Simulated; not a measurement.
# H₃NO₂SW: a spread of methods and bases

How do the results and run time of H₃NO₂SW respond when the settings are drawn wide?

Computed with an electronic-structure code, Gaussian basis. Level: the settings change from run to run.

### Step 1. The relaxed structure

An earlier PBE0-D4 in a triple-zeta def2 set relaxation fixed the geometry. W takes a core potential in def2 sets; no spin-orbit term is included.

SMILES `[NH2][W](=[O])([OH])=[S]`, 8 atoms, charge 0, spin multiplicity 1.

Atoms are counted from 1 here; the program's logs count them from 0.

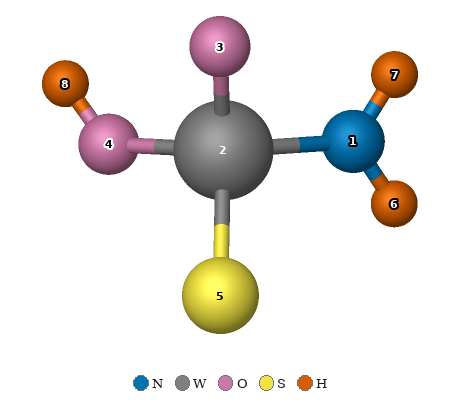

The structure; nitrogen blue, tungsten grey, oxygen pink, sulfur yellow, hydrogen orange; atoms are numbered from 1 in the order of the file.

Geometry (Å):

```xyz
8
charge 0, multiplicity 1
N    -0.71590    1.15671    0.49779
W     0.48803   -0.17089   -0.21657
O     1.66667   -0.46004    0.97204
O    -0.43600   -1.76880   -0.60031
S     1.35006    0.59928   -2.01898
H    -1.18950    1.85093   -0.06017
H    -0.79225    1.35139    1.48495
H    -0.37110   -2.55857   -0.05874
```

### Step 2. BLYP/def2-TZVP

Set apart from the defaults: finite nuclei, D4 dispersion, high accuracy.

File in.yaml:

```yaml
crystal:
  periodic: [false, false, false]
  atoms:
    - {symbol: N, position_ang: [-0.715896, 1.156715, 0.497790]}
    - {symbol: W, position_ang: [0.488026, -0.170892, -0.216573]}
    - {symbol: O, position_ang: [1.666667, -0.460045, 0.972042]}
    - {symbol: O, position_ang: [-0.435999, -1.768798, -0.600313]}
    - {symbol: S, position_ang: [1.350063, 0.599280, -2.018975]}
    - {symbol: H, position_ang: [-1.189502, 1.850935, -0.060170]}
    - {symbol: H, position_ang: [-0.792254, 1.351385, 1.484946]}
    - {symbol: H, position_ang: [-0.371104, -2.558569, -0.058738]}
basis:
  gaussian: {orbitals: def2-TZVP, nuclear_model: gaussian}
hamiltonian: {xc: {name: BLYP}, dispersion: d4}
accuracy: high
```

On the command line:

```bash
$ dft run in.yaml --threads 4 --pin off --events-out ev --progress --plain --max-ram 10444MiB
```

The program printed:

```text
Functional definition: BLYP
  name "BLYP"
  cite "Becke, Phys. Rev. A 38, 3098 (1988) doi:10.1103/PhysRevA.38.3098"
  cite "Lee, Yang & Parr, Phys. Rev. B 37, 785 (1988) doi:10.1103/PhysRevB.37.785"
  parameter beta = 0.0042
  parameter a = 0.04918
  parameter b = 0.132
  parameter c = 0.2533
  parameter d = 0.349
  exchange = b88_x(beta = beta)
  correlation = lyp_c(a = a, b = b, c = c, d = d)
3305 factors; integrals over basis functions are off by at most 5.8e-9 eV
mean field evaluation 1: about -18275.7910 eV, gradient 1.2e2 eV
mean field evaluation 2: about -18018.4008 eV, gradient 3.3e2 eV
mean field evaluation 4: about -18294.5122 eV, gradient 6.3e1 eV
mean field evaluation 8: about -18301.3070 eV, gradient 4.3e0 eV
mean field evaluation 16: about -18301.3359 eV, gradient 8.0e-3 eV
mean field -18301.33590109 eV, -672.5616892739 hartree, gradient 2.7e-8 eV, S^2 0.000000; 0 other end points of the search recorded, 0 dependent functions left out
reference -18301.33595797 eV, -672.5616913644 hartree; 28, 28 occupied and 160, 160 virtual orbitals, 3305 factors
Total energy: -18301.80592641 eV, -672.5789623858 hartree
```

It took 6.5 s on 4 threads of Arm Neoverse V2, shared host; peak memory 0.83 GiB.

### Step 3. r2SCAN50/x2c-TZVPPall

Set apart from the defaults: charge -1, multiplicity 2, relativity set to scalar.

Changes to in.yaml since step 2:

```diff
@@ -12,4 +12,6 @@
 basis:
-  gaussian: {orbitals: def2-TZVP, nuclear_model: gaussian}
-hamiltonian: {xc: {name: BLYP}, dispersion: d4}
-accuracy: high
+  gaussian: {orbitals: x2c-TZVPPall}
+total_charge: -1
+magnetization: {spin_polarized: true, initial_magnetization: 1}
+hamiltonian: {xc: {name: r2SCAN50}, pseudopotentials: {relativity: scalar}}
+output: {forces: true}
```

Launched as before.

The program printed, shortened:

```text
Functional definition: r2SCAN50
  name "r2SCAN50"
  cite "Bursch, Neugebauer, Ehlert & Grimme, J. Chem. Phys. 156, 134105 (2022) doi:10.1063/5.0086040"
  cite "Furness, Kaplan, Ning, Perdew & Sun, J. Phys. Chem. Lett. 11, 8208 (2020) doi:10.1021/acs.jpclett.0c02405"
  cite "Furness, Kaplan, Ning, Perdew & Sun, J. Phys. Chem. Lett. 11, 9248 (2020) doi:10.1021/acs.jpclett.0c03077"
  parent r2scan
[...]
2074 factors; their error is unknown
[...]
mean field -455838.67504869 eV, -16751.7623294879 hartree, gradient 1.1e-5 eV, S^2 0.759888; 2 other end points of the search recorded, 0 dependent functions left out
[...]
reference -455838.67506659 eV, -16751.7623301459 hartree; 59, 58 occupied and 215, 216 virtual orbitals, 2074 factors
Total energy: -455838.67506659 eV, -16751.7623301459 hartree
Relativity: scalar
Atom 0 at    -0.715896     1.156715     0.497790 Å, force    -0.594135     0.596219     0.102907 eV/Å
Atom 1 at     0.488026    -0.170892    -0.216573 Å, force    -1.212588    -0.979855     1.272965 eV/Å
Atom 2 at     1.666667    -0.460045     0.972042 Å, force     1.391438     0.149950     0.823088 eV/Å
Atom 3 at    -0.435999    -1.768798    -0.600313 Å, force    -0.723614    -1.338657    -0.053274 eV/Å
Atom 4 at     1.350063     0.599280    -2.018975 Å, force     0.867611     0.864952    -1.651031 eV/Å
Atom 5 at    -1.189502     1.850935    -0.060170 Å, force     0.312117    -0.067874     0.355288 eV/Å
Atom 6 at    -0.792254     1.351385     1.484946 Å, force    -0.107460    -0.124464    -0.506763 eV/Å
Atom 7 at    -0.371104    -2.558569    -0.058738 Å, force     0.066630     0.899729    -0.343179 eV/Å
Dipole moment:    -0.880842    -0.275272     0.758568 e Å
```

It took 83 s on 4 threads of Arm Neoverse V2, shared host; peak memory 2.8 GiB.

Largest force 2.056 eV/Å, ⟨S²⟩ 0.760.

### Step 4. PBEsol/def2-SVP

Options: charge -1, multiplicity 2, restricted open-shell orbitals.

Changes to in.yaml since step 3:

```diff
@@ -12,6 +12,6 @@
 basis:
-  gaussian: {orbitals: x2c-TZVPPall}
+  gaussian: {orbitals: def2-SVP}
 total_charge: -1
-magnetization: {spin_polarized: true, initial_magnetization: 1}
-hamiltonian: {xc: {name: r2SCAN50}, pseudopotentials: {relativity: scalar}}
+magnetization: {spin_polarized: false, initial_magnetization: 1}
+hamiltonian: {xc: {name: PBEsol}}
 output: {forces: true}
```

The command is unchanged.

The program printed, shortened:

```text
Functional definition: PBEsol
  name "PBEsol"
  cite "Perdew et al., Phys. Rev. Lett. 100, 136406 (2008) doi:10.1103/PhysRevLett.100.136406"
  cite "Perdew, Burke & Ernzerhof, Phys. Rev. Lett. 77, 3865 (1996) doi:10.1103/PhysRevLett.77.3865"
  parent pbesol
[...]
1144 factors; their error is unknown
[...]
mean field -18242.65550310 eV, -670.4052244228 hartree, gradient 1.9e-5 eV, S^2 0.750000; 10 other end points of the search recorded, 0 dependent functions left out
[...]
reference -18242.65556416 eV, -670.4052266666 hartree; 29, 28 occupied and 78, 79 virtual orbitals, 1144 factors
Total energy: -18242.65556416 eV, -670.4052266666 hartree
Atom 0 at    -0.715896     1.156715     0.497790 Å, force     0.094283    -0.266679    -0.270819 eV/Å
Atom 1 at     0.488026    -0.170892    -0.216573 Å, force    -2.984655    -0.871387     0.458417 eV/Å
Atom 2 at     1.666667    -0.460045     0.972042 Å, force     3.195459    -0.380873     2.354490 eV/Å
Atom 3 at    -0.435999    -1.768798    -0.600313 Å, force    -0.998454    -0.418206    -1.208998 eV/Å
Atom 4 at     1.350063     0.599280    -2.018975 Å, force     1.328017     1.377899    -2.378334 eV/Å
Atom 5 at    -1.189502     1.850935    -0.060170 Å, force    -0.527297     1.124565    -0.480008 eV/Å
Atom 6 at    -0.792254     1.351385     1.484946 Å, force    -0.263017     0.152697     0.743902 eV/Å
Atom 7 at    -0.371104    -2.558569    -0.058738 Å, force     0.155665    -0.718016     0.781349 eV/Å
Dipole moment:    -0.748133    -0.222376     0.652558 e Å
```

It took 6 s on 4 threads of Arm Neoverse V2, shared host.

Largest force 3.987 eV/Å.

### Step 5. B97M-V/ANO-RCC-VTZP

Set apart from the defaults: charge +1, multiplicity 2, atoms shaken by 0.03 Å, a grid of angular degree 23, high accuracy.

File in.yaml:

```yaml
crystal:
  periodic: [false, false, false]
  atoms:
    - {symbol: N, position_ang: [-0.697638, 1.096876, 0.561107]}
    - {symbol: W, position_ang: [0.486140, -0.184052, -0.192428]}
    - {symbol: O, position_ang: [1.673202, -0.461791, 0.954838]}
    - {symbol: O, position_ang: [-0.389008, -1.787638, -0.514247]}
    - {symbol: S, position_ang: [1.333930, 0.629857, -2.029674]}
    - {symbol: H, position_ang: [-1.170251, 1.825476, -0.135504]}
    - {symbol: H, position_ang: [-0.793986, 1.363485, 1.489540]}
    - {symbol: H, position_ang: [-0.389074, -2.525038, -0.006321]}
basis:
  gaussian: {orbitals: ANO-RCC-VTZP, final_grid: {core_spheres: 8, valence_spheres: 7, degree: 23}}
total_charge: 1
magnetization: {spin_polarized: true, initial_magnetization: 1}
hamiltonian: {xc: {name: B97M-V}}
accuracy: high
output: {forces: true}
```

Launched as before.

The program printed, shortened:

```text
Functional definition: B97M-V
  name "B97M-V"
  cite "Mardirossian & Head-Gordon, J. Chem. Phys. 142, 074111 (2015) doi:10.1063/1.4907719"
  cite "Becke, J. Chem. Phys. 107, 8554 (1997) doi:10.1063/1.475007"
  cite "Vydrov & Van Voorhis, J. Chem. Phys. 133, 244103 (2010) doi:10.1063/1.3521275"
  # Of w^i u^j: cxij and so on, Table III.
[...]
  gx(w, u) = cx00 + cx01*u + cx02*u^2 + (cx10 + cx11*u)*w
  gss(w, u) = css00 + css02*u^2 + css10*w + (css32*w^3 + css42*w^4)*u^2
  gos(w, u) = cos00 + cos01*u + cos03*u^3 + cos10*w + cos32*w^3*u^2
[...]
      + integral(e_c_pw_mod_opposite_spin*gos(b97_w_opposite, b97_u_opposite)) + vv10(b, c)
5089 factors; integrals over basis functions are off by at most 5.7e-9 eV
[...]
mean field -455759.28548017 eV, -16748.8448166572 hartree, gradient 9.8e-8 eV, S^2 0.758115; 4 other end points of the search recorded, 0 dependent functions left out
[...]
reference -455759.28549275 eV, -16748.8448171193 hartree; 58, 57 occupied and 212, 213 virtual orbitals, 5089 factors
Total energy: -455759.28549275 eV, -16748.8448171193 hartree
Relativity: scalar
Atom 0 at    -0.697638     1.096876     0.561107 Å, force    -0.752051     1.330006    -4.299705 eV/Å
Atom 1 at     0.486140    -0.184052    -0.192428 Å, force    -1.072671    -1.095821     2.082290 eV/Å
Atom 2 at     1.673202    -0.461791     0.954838 Å, force    -0.114053     0.212009    -0.438828 eV/Å
Atom 3 at    -0.389008    -1.787638    -0.514247 Å, force     0.260991     4.254248    -2.350255 eV/Å
Atom 4 at     1.333930     0.629857    -2.029674 Å, force     0.844054     0.509897    -1.377471 eV/Å
Atom 5 at    -1.170251     1.825476    -0.135504 Å, force     1.099751    -2.144655     2.260284 eV/Å
Atom 6 at    -0.793986     1.363485     1.489540 Å, force    -0.204512     0.611597     1.803046 eV/Å
Atom 7 at    -0.389074    -2.525038    -0.006321 Å, force    -0.061510    -3.677281     2.320639 eV/Å
Dipole moment:    -0.445476     0.315127    -0.044929 e Å
```

Wall time 6.2 min (4 threads of Arm Neoverse V2, shared host); peak memory 2.9 GiB.

Largest force 4.867 eV/Å, ⟨S²⟩ 0.758.

### Step 6. r2SCAN/ANO-RCC-VTZP

File in.yaml:

```yaml
crystal:
  periodic: [false, false, false]
  atoms:
    - {symbol: N, position_ang: [-0.715896, 1.156715, 0.497790]}
    - {symbol: W, position_ang: [0.488026, -0.170892, -0.216573]}
    - {symbol: O, position_ang: [1.666667, -0.460045, 0.972042]}
    - {symbol: O, position_ang: [-0.435999, -1.768798, -0.600313]}
    - {symbol: S, position_ang: [1.350063, 0.599280, -2.018975]}
    - {symbol: H, position_ang: [-1.189502, 1.850935, -0.060170]}
    - {symbol: H, position_ang: [-0.792254, 1.351385, 1.484946]}
    - {symbol: H, position_ang: [-0.371104, -2.558569, -0.058738]}
basis:
  gaussian: {orbitals: ANO-RCC-VTZP}
hamiltonian: {xc: {name: r2SCAN}}
output: {forces: true}
```

Same command.

The program printed, shortened:

```text
Functional definition: r2SCAN
  name "r2SCAN"
  cite "Furness, Kaplan, Ning, Perdew & Sun, J. Phys. Chem. Lett. 11, 8208 (2020) doi:10.1021/acs.jpclett.0c02405"
  cite "Furness, Kaplan, Ning, Perdew & Sun, J. Phys. Chem. Lett. 11, 9248 (2020) doi:10.1021/acs.jpclett.0c03077"
  parent r2scan
[...]
2156 factors; their error is unknown
[...]
mean field -455850.45909909 eV, -16752.1953853525 hartree, gradient 1.6e-5 eV, S^2 0.000000; 0 other end points of the search recorded, 0 dependent functions left out
[...]
reference -455850.45912382 eV, -16752.1953862615 hartree; 58, 58 occupied and 212, 212 virtual orbitals, 2156 factors
Total energy: -455850.45912382 eV, -16752.1953862615 hartree
Relativity: scalar
Atom 0 at    -0.715896     1.156715     0.497790 Å, force     0.108254    -0.148317    -0.066201 eV/Å
Atom 1 at     0.488026    -0.170892    -0.216573 Å, force    -0.133419     0.023003    -0.010195 eV/Å
Atom 2 at     1.666667    -0.460045     0.972042 Å, force    -0.005629     0.002903    -0.010617 eV/Å
Atom 3 at    -0.435999    -1.768798    -0.600313 Å, force     0.045673     0.163575    -0.042192 eV/Å
Atom 4 at     1.350063     0.599280    -2.018975 Å, force    -0.023844    -0.040503     0.059306 eV/Å
Atom 5 at    -1.189502     1.850935    -0.060170 Å, force    -0.008296     0.015536    -0.001219 eV/Å
Atom 6 at    -0.792254     1.351385     1.484946 Å, force    -0.004653     0.014132     0.018777 eV/Å
Atom 7 at    -0.371104    -2.558569    -0.058738 Å, force     0.021913    -0.030328     0.052342 eV/Å
Dipole moment:    -0.681627    -0.003122     0.459871 e Å
```

It took 19 s on 4 threads of Arm Neoverse V2, shared host; peak memory 0.91 GiB.

Largest force 0.195 eV/Å, dipole 3.95 D.

### Step 7. r2SCANh/def2-TZVPP

Options: D3(BJ) with three-body dispersion.

Changes to in.yaml since step 6:

```diff
@@ -12,4 +12,4 @@
 basis:
-  gaussian: {orbitals: ANO-RCC-VTZP}
-hamiltonian: {xc: {name: r2SCAN}}
+  gaussian: {orbitals: def2-TZVPP}
+hamiltonian: {xc: {name: r2SCANh}, dispersion: d3bjatm}
 output: {forces: true}
```

Launched as before.

The program printed, shortened:

```text
Functional definition: r2SCANh
  name "r2SCANh"
  cite "Bursch, Neugebauer, Ehlert & Grimme, J. Chem. Phys. 156, 134105 (2022) doi:10.1063/5.0086040"
  cite "Furness, Kaplan, Ning, Perdew & Sun, J. Phys. Chem. Lett. 11, 8208 (2020) doi:10.1021/acs.jpclett.0c02405"
  cite "Furness, Kaplan, Ning, Perdew & Sun, J. Phys. Chem. Lett. 11, 9248 (2020) doi:10.1021/acs.jpclett.0c03077"
  parent r2scan
[...]
1253 factors; their error is unknown
[...]
mean field -18298.94865744 eV, -672.4739596879 hartree, gradient 2.2e-5 eV, S^2 0.000000; 0 other end points of the search recorded, 0 dependent functions left out
[...]
reference -18298.94866761 eV, -672.4739600619 hartree; 28, 28 occupied and 205, 205 virtual orbitals, 1253 factors
Total energy: -18299.01187436 eV, -672.4762828669 hartree
Atom 0 at    -0.715896     1.156715     0.497790 Å, force    -0.052348     0.056221     0.034367 eV/Å
Atom 1 at     0.488026    -0.170892    -0.216573 Å, force    -0.080756    -0.034269     0.028128 eV/Å
Atom 2 at     1.666667    -0.460045     0.972042 Å, force     0.067648    -0.020799     0.070542 eV/Å
Atom 3 at    -0.435999    -1.768798    -0.600313 Å, force    -0.005148    -0.100476     0.047298 eV/Å
Atom 4 at     1.350063     0.599280    -2.018975 Å, force     0.051696     0.038649    -0.110939 eV/Å
Atom 5 at    -1.189502     1.850935    -0.060170 Å, force     0.027553    -0.038121     0.058148 eV/Å
Atom 6 at    -0.792254     1.351385     1.484946 Å, force    -0.006200     0.004605    -0.072950 eV/Å
Atom 7 at    -0.371104    -2.558569    -0.058738 Å, force    -0.002446     0.094191    -0.054594 eV/Å
Dipole moment:    -0.700663    -0.019303     0.477033 e Å
```

Run time: 6 s. Hardware: 4 threads of Arm Neoverse V2, shared host; peak memory 0.67 GiB.

Largest force 0.128 eV/Å, dipole 4.07 D.

### Step 8. wB97/def2-SVPD

This run has atoms shaken by 0.03 Å, a grid of angular degree 47.

File in.yaml:

```yaml
crystal:
  periodic: [false, false, false]
  atoms:
    - {symbol: N, position_ang: [-0.704222, 1.134627, 0.521955]}
    - {symbol: W, position_ang: [0.473290, -0.210914, -0.204510]}
    - {symbol: O, position_ang: [1.651551, -0.421306, 0.921257]}
    - {symbol: O, position_ang: [-0.456800, -1.732428, -0.577190]}
    - {symbol: S, position_ang: [1.363951, 0.589880, -2.019150]}
    - {symbol: H, position_ang: [-1.192566, 1.867831, -0.067709]}
    - {symbol: H, position_ang: [-0.795983, 1.318914, 1.449376]}
    - {symbol: H, position_ang: [-0.406753, -2.562560, -0.051184]}
basis:
  gaussian: {orbitals: def2-SVPD, final_grid: {core_spheres: 20, valence_spheres: 16, degree: 47}}
hamiltonian: {xc: {name: wB97}}
output: {forces: true}
```

The command is unchanged.

The program printed, shortened:

```text
Functional definition: wB97
  name "wB97"
  cite "Chai & Head-Gordon, J. Chem. Phys. 128, 084106 (2008) doi:10.1063/1.2834918"
  cite "Becke, J. Chem. Phys. 107, 8554 (1997) doi:10.1063/1.475007"
[...]
  # The coefficients of nought are those of the uniform gas.
[...]
      + integral(e_c_pw_opposite_spin*poly(b97_u_opposite, 1, cos1, cos2, cos3, cos4))
1323 factors; their error is unknown
575 factors; integrals over basis functions are off by at most 3.0e-5 eV
[...]
mean field -18289.68196876 eV, -672.1334151601 hartree, gradient 7.5e-5 eV, S^2 0.000000; 0 other end points of the search recorded, 0 dependent functions left out
[...]
reference -18289.68195315 eV, -672.1334145864 hartree; 28, 28 occupied and 124, 124 virtual orbitals, 1323 factors
Total energy: -18289.68195315 eV, -672.1334145864 hartree
Atom 0 at    -0.704222     1.134627     0.521955 Å, force    -0.768339     0.764263    -4.428042 eV/Å
Atom 1 at     0.473290    -0.210914    -0.204510 Å, force    -0.245551     3.605536    -3.097930 eV/Å
Atom 2 at     1.651551    -0.421306     0.921257 Å, force     2.221028    -0.844845     2.480001 eV/Å
Atom 3 at    -0.456800    -1.732428    -0.577190 Å, force    -1.028114    -3.267135     0.415760 eV/Å
Atom 4 at     1.363951     0.589880    -2.019150 Å, force    -0.502274    -0.414449     0.733843 eV/Å
Atom 5 at    -1.192566     1.867831    -0.067709 Å, force     0.847322    -1.343865     0.990180 eV/Å
Atom 6 at    -0.795983     1.318914     1.449376 Å, force    -0.321962     0.738251     3.614245 eV/Å
Atom 7 at    -0.406753    -2.562560    -0.051184 Å, force    -0.202109     0.762242    -0.708056 eV/Å
Dipole moment:    -0.730788    -0.198222     0.600179 e Å
```

It took 3.8 s on 4 threads of Arm Neoverse V2, shared host.

Largest force 4.760 eV/Å, dipole 4.64 D.

### Step 9. All runs side by side

| level | charge | multiplicity | geometry | functions | energy (eV) | time |
| --- | --- | --- | --- | --- | --- | --- |
| BLYP/def2-TZVP | 0 | 1 | relaxed | 188 | -18301.806 | 6.5 s |
| r2SCAN50/x2c-TZVPPall | -1 | 2 | relaxed | 274 | -455838.675 | 83 s |
| PBEsol/def2-SVP | -1 | 2 | relaxed | 107 | -18242.656 | 6 s |
| B97M-V/ANO-RCC-VTZP | 1 | 2 | shaken | 270 | -455759.285 | 6.2 min |
| r2SCAN/ANO-RCC-VTZP | 0 | 1 | relaxed | 270 | -455850.459 | 19 s |
| r2SCANh/def2-TZVPP | 0 | 1 | relaxed | 233 | -18299.012 | 6 s |
| wB97/def2-SVPD | 0 | 1 | shaken | 152 | -18289.682 | 3.8 s |

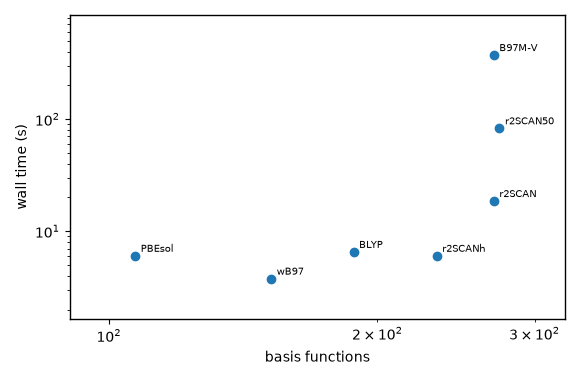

Wall time against the number of basis functions (shared host).

### Step 10. Outcome

```
                                         quantity                         value
                                             runs                             7
                                         quickest         wB97/def2-SVPD, 3.8 s
                                          slowest  B97M-V/ANO-RCC-VTZP, 6.2 min
spread of total energies, same state and geometry                   437551.4 eV
                  dipole, same state and geometry                3.95 to 4.07 D
```

**Reading.** Run time spans a factor of 99, from wB97/def2-SVPD to B97M-V/ANO-RCC-VTZP. The jobs differ in tasks and options as well as level. The totals spread over 437551 eV; they can't be compared across methods or bases. Some of these runs are scalar-relativistic and others not, which shifts the totals of all-electron atoms past neon by eV; core potentials, where a basis has them, take the core out of the total altogether. At the PBE0-D4/def2-TZVP geometry and in the same state, runs without warnings or point charges leave forces up to 0.20 eV/Å (r2SCAN/ANO-RCC-VTZP), against 4.8 eV/Å where the atoms were moved.
